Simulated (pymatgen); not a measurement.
# AlPbBO₄ seen with X-rays and with neutrons

AlPbBO₄, orthorhombic, space group Pnma (No. 62), with a = 6.921 Å, b = 5.713 Å and c = 8.021 Å. The two patterns below are simulations from the same structure, for Cu Kα radiation (1.5418 Å) and neutrons of 1 Å (without magnetic scattering). The axis d doesn’t depend on the wavelength, so lines of the same planes stand at the same place.

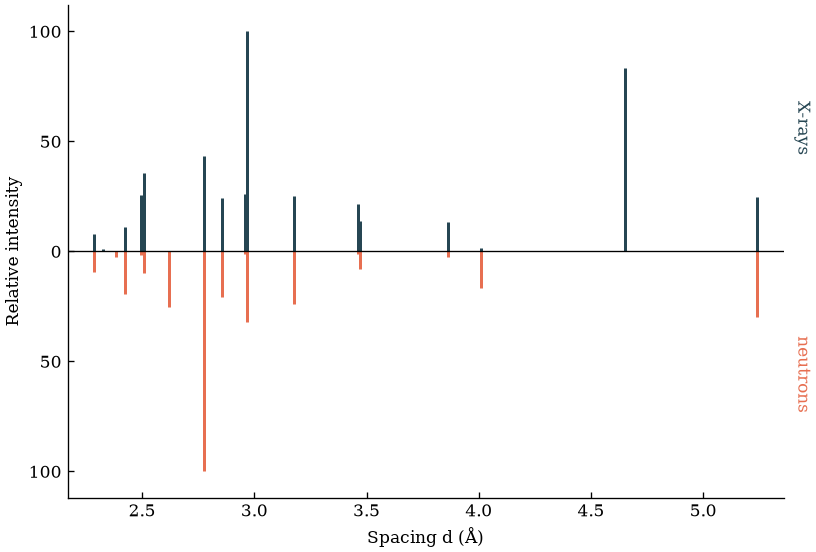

In the range that both cover, (112) (d = 2.966 Å) is the strongest line with X-rays and (211) (d = 2.777 Å) with neutrons. (211) goes from 43 % with X-rays to 100 % with neutrons. (112) goes from 100 % with X-rays to 32 % with neutrons. X-rays scatter from electrons, so Pb with 82 of them outweighs B with 5, and the atoms' scattering falls off towards small d. Neutrons scatter from nuclei, without such a fall-off, and with scattering lengths that have nothing to do with the number of electrons: 9.4 fm for Pb, 3.4 fm for Al, 5.8 fm for O and 5.3 fm for B. The X-ray pattern was computed with the atoms at rest, the neutron pattern with B factors of 0.4 to 1.0 Å². Both patterns are scaled to their strongest line in the range shown, and some weak lines are left out.

Measured cost of the runs behind these results (pymatgen, AlBPbO4), all on 1 thread of Arm Neoverse V1, shared host:

| run | wall time |
| --- | --- |
| X-ray powder pattern | 1.5 s |
| neutron powder pattern | 1.5 s |
